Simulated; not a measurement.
## Geometry relaxation of SiH4

System: SiH4.
Method: RKS PBE0-D4/def2-TZVP.

Figures and captions count atoms from 1; the log counts them from 0 in places.

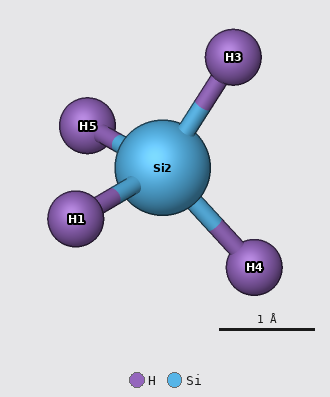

Fig. 1: The structure as given in the input (ball-and-stick view, seen at a tilt; atoms are numbered from 1 in the order of the input).

## Key numbers

| quantity | value |
| --- | --- |
| outcome | converged |
| total energy | −7939.1200 eV |
| mean-field energy | −7939.0854 eV |
| dispersion energy | −0.0346 eV |
| SCF solution under orbital rotations | stable |
| largest force (length of the vector) at the end | under 0.001 eV/Å |
| dipole moment | 0.00 D |
| hardware | 8 threads of Intel Xeon @ 2.50GHz, 31 GiB of memory available, shared host |
| wall time | 0.95 s (CPU time 4.3 s) |
| peak memory | 0.63 GiB |

## The input
```yaml
crystal:
  periodic: [false, false, false]
  atoms:
    - {symbol: H, position_ang: [0.836747, -0.219338, -1.887550]}
    - {symbol: Si, position_ang: [0.280857, 1.064263, -2.383798]}
    - {symbol: H, position_ang: [1.106180, 1.556095, -3.517425]}
    - {symbol: H, position_ang: [-1.116852, 0.865740, -2.840167]}
    - {symbol: H, position_ang: [0.308932, 2.070136, -1.290814]}
basis:
  gaussian: {orbitals: def2-TZVP}
hamiltonian: {xc: pbe0, dispersion: d4}
relax: {f_tol: 0.005, max_steps: 200}
```

Run as:
```bash
dft run in.yaml --threads 8 --pin off --events-out ev --progress --plain --max-ram 19148MiB
```

## Log
```
Functional definition: PBE0
  name "PBE0"
  cite "Adamo & Barone, J. Chem. Phys. 110, 6158 (1999) doi:10.1063/1.478522"
  cite "Perdew, Burke & Ernzerhof, Phys. Rev. Lett. 77, 3865 (1996) doi:10.1103/PhysRevLett.77.3865"
  parent pbe
  parameter a = 0.25
  parameter kappa = 0.804
  parameter beta = 0.06672455060314922
  exchange = (1 - a)*pbe_x(kappa = kappa, mu = beta*pi^2/3) + a*exact_x
  correlation = pbe_c(beta = beta)
444 factors; their error is unknown
mean field evaluation 1: about -7938.7878 eV, gradient 8.5e0 eV
mean field evaluation 2: about -7939.0064 eV, gradient 3.9e0 eV
mean field evaluation 4: about -7939.0510 eV, gradient 7.9e-2 eV
mean field evaluation 8: about -7939.0852 eV, gradient 4.4e-4 eV
mean field -7939.08521858 eV, -291.7560004774 hartree, gradient 1.8e-5 eV, S^2 0.000000; 0 other end points of the search recorded, 0 dependent functions left out
the calculation of the forces begins
reference -7939.08524488 eV, -291.7560014439 hartree; 9, 9 occupied and 52, 52 virtual orbitals, 444 factors
relax step   1: F+E_penalty+E_count = -7939.11980026 eV  Δ(F+E_penalty+E_count) = +0.000e0 eV  max|allowed force component| = 6.185e-2 eV/Å  Δτ_max = 0.0000 Å  (18 SCF iters, accepted)
these checks for a lower state are left out or cut short: starts, cluster_reference, orbital_swaps, neighbouring_geometries, increment
444 factors; their error is unknown
mean field evaluation 16: about -7939.0854 eV, gradient 2.6e-5 eV
mean field -7939.08538929 eV, -291.7560067510 hartree, gradient 2.6e-5 eV, S^2 0.000000; 0 other end points of the search recorded, 0 dependent functions left out
the calculation of the forces begins
reference -7939.08541559 eV, -291.7560077175 hartree; 9, 9 occupied and 52, 52 virtual orbitals, 444 factors
relax step   2: F+E_penalty+E_count = -7939.11997079 eV  Δ(F+E_penalty+E_count) = -1.705e-4 eV  max|allowed force component| = 8.148e-3 eV/Å  Δτ_max = 0.0044 Å  (17 SCF iters, accepted)
these checks for a lower state are left out or cut short: starts, cluster_reference, orbital_swaps, neighbouring_geometries, increment
444 factors; their error is unknown
mean field -7939.08539747 eV, -291.7560070517 hartree, gradient 3.4e-5 eV, S^2 0.000000; 0 other end points of the search recorded, 0 dependent functions left out
the calculation of the forces begins
reference -7939.08542377 eV, -291.7560080182 hartree; 9, 9 occupied and 52, 52 virtual orbitals, 444 factors
relax step   3: F+E_penalty+E_count = -7939.11997842 eV  Δ(F+E_penalty+E_count) = -7.629e-6 eV  max|allowed force component| = 5.486e-3 eV/Å  Δτ_max = 0.0012 Å  (15 SCF iters, accepted)
these checks for a lower state are left out or cut short: starts, cluster_reference, orbital_swaps, neighbouring_geometries, increment
444 factors; their error is unknown
mean field -7939.08540058 eV, -291.7560071661 hartree, gradient 9.1e-6 eV, S^2 0.000000; 0 other end points of the search recorded, 0 dependent functions left out
the calculation of the forces begins
reference -7939.08542688 eV, -291.7560081326 hartree; 9, 9 occupied and 52, 52 virtual orbitals, 444 factors
relax step   4: F+E_penalty+E_count = -7939.11998200 eV  Δ(F+E_penalty+E_count) = -3.584e-6 eV  max|allowed force component| = 3.732e-5 eV/Å  Δτ_max = 0.0003 Å  (14 SCF iters, accepted)
444 factors; their error is unknown
mean field evaluation 32: about -7939.0854 eV, gradient 1.2e-1 eV
```

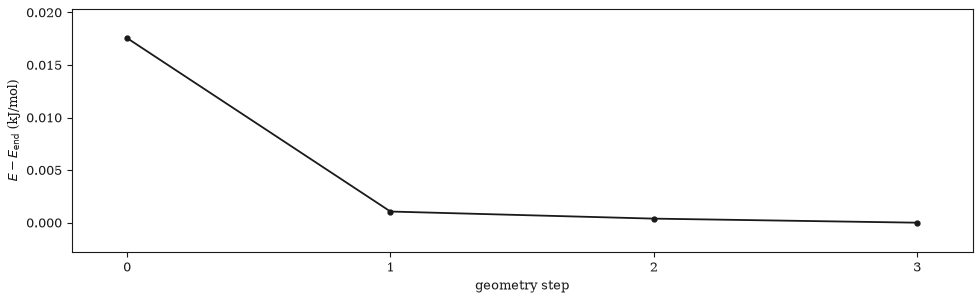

Fig. 2: Progress of the relaxation, step by step (the first geometry is step 0 here and step 1 in the log). The atoms keep their places after the best rigid fit (all moves are under 0.005 Å). Over 3 geometry steps the energy falls by 0.02 kJ/mol. Largest force component: 0.062 eV/Å at the start, under 0.0001 eV/Å at the end.

```
mean field -7939.08540058 eV, -291.7560071661 hartree, gradient 1.6e-5 eV, S^2 0.000000; 1 other end points of the search recorded, 0 dependent functions left out
the calculation of the forces begins
reference -7939.08542688 eV, -291.7560081326 hartree; 9, 9 occupied and 52, 52 virtual orbitals, 444 factors
Total energy: -7939.12000830 eV, -291.7572789762 hartree
Atom 0 at     0.834508    -0.219245    -1.888909 Å, force     0.000014    -0.000031     0.000012 eV/Å
Atom 1 at     0.283173     1.067379    -2.383951 Å, force     0.000003    -0.000001    -0.000000 eV/Å
Atom 2 at     1.106727     1.554596    -3.519211 Å, force     0.000020     0.000011    -0.000026 eV/Å
Atom 3 at    -1.115566     0.864196    -2.838576 Å, force    -0.000037    -0.000005    -0.000012 eV/Å
Atom 4 at     0.307023     2.069969    -1.289107 Å, force     0.000001     0.000025     0.000027 eV/Å
Dipole moment:     0.000000     0.000000    -0.000000 e Å
```

## Trajectory as extended XYZ (Å, eV, eV/Å), 4 frames, from step=1 to step=4
```
5
Properties=species:S:1:pos:R:3:forces:R:3 step=1 energy=-7939.11980
H     0.8367   -0.2193   -1.8876   -0.0101  -0.0130  -0.0019
Si    0.2809    1.0643   -2.3838    0.0506   0.0618  -0.0036
H     1.1062    1.5561   -3.5174   -0.0133  -0.0181   0.0080
H    -1.1169    0.8657   -2.8402   -0.0153  -0.0143   0.0011
H     0.3089    2.0701   -1.2908   -0.0120  -0.0165  -0.0036
5
Properties=species:S:1:pos:R:3:forces:R:3 step=2 energy=-7939.11997
H     0.8338   -0.2191   -1.8893    0.0041  -0.0023   0.0023
Si    0.2834    1.0678   -2.3840    0.0050   0.0043  -0.0004
H     1.1071    1.5543   -3.5201   -0.0043  -0.0003   0.0081
H    -1.1149    0.8638   -2.8381   -0.0072   0.0014  -0.0035
H     0.3065    2.0701   -1.2884    0.0023  -0.0031  -0.0065
5
Properties=species:S:1:pos:R:3:forces:R:3 step=3 energy=-7939.11998
H     0.8344   -0.2190   -1.8890    0.0022  -0.0050   0.0019
Si    0.2832    1.0674   -2.3840    0.0000   0.0000   0.0000
H     1.1066    1.5545   -3.5190    0.0032   0.0019  -0.0043
H    -1.1153    0.8642   -2.8385   -0.0055  -0.0008  -0.0018
H     0.3070    2.0698   -1.2893    0.0001   0.0039   0.0042
5
Properties=species:S:1:pos:R:3:forces:R:3 step=4 energy=-7939.11998
H     0.8345   -0.2192   -1.8889    0.0000   0.0000   0.0000
Si    0.2832    1.0674   -2.3840    0.0000   0.0000   0.0000
H     1.1067    1.5546   -3.5192    0.0000   0.0000   0.0000
H    -1.1156    0.8642   -2.8386    0.0000   0.0000   0.0000
H     0.3070    2.0700   -1.2891    0.0000   0.0000   0.0000
```

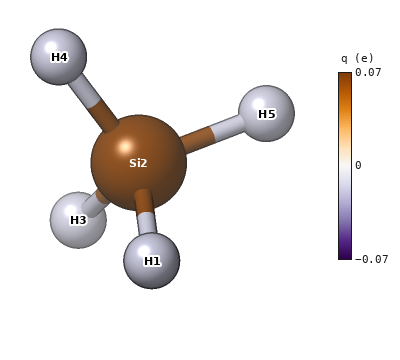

Fig. 3: Mulliken charges, as the colour of each atom (ball-and-stick view, seen at a tilt; atoms are numbered from 1 in the order of the input; Mulliken charges depend strongly on the basis). By element: H −0.02 and Si +0.07 e.
